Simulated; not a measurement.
# How RbCl expands on heating

RbCl (space group Fm3̄m, No. 225); a = 6.698 Å. Computed with PBE phonons from the program in the quasi-harmonic approximation.

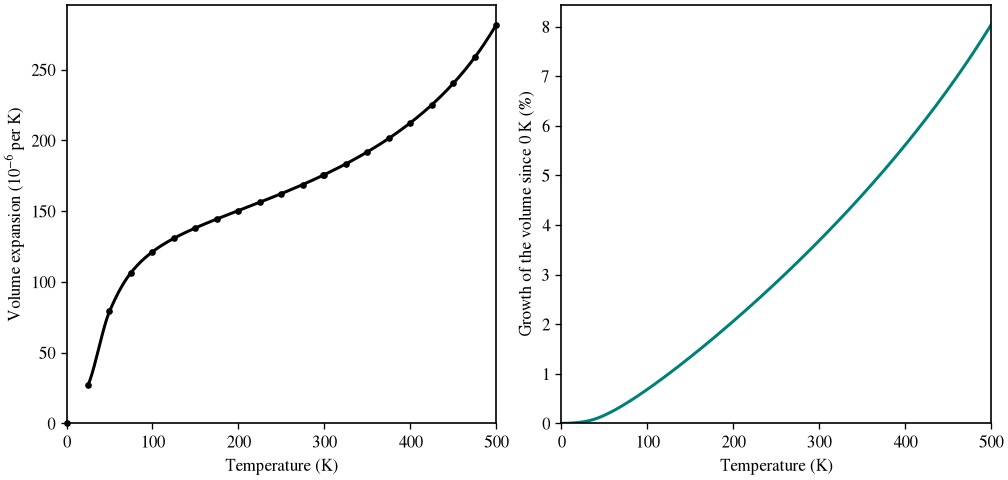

At 300 K the volume grows by 175.7 × 10⁻⁶ per kelvin, which is 58.6 × 10⁻⁶ for a length. From 0 to 500 K the volume grows by 8.03 % in all. The quasi-harmonic approximation behind this lets the phonons depend on the volume and on nothing else, which fails near melting.

Cost of the run (DFPT phonons and thermal expansion, PBE, RbCl, 2 atoms, k-mesh 8×8×8, cutoff 487.2 eV, q-mesh 4×4×4): 13 min of wall time on 4 threads of Intel Xeon Platinum 8488C (Sapphire Rapids), shared host.
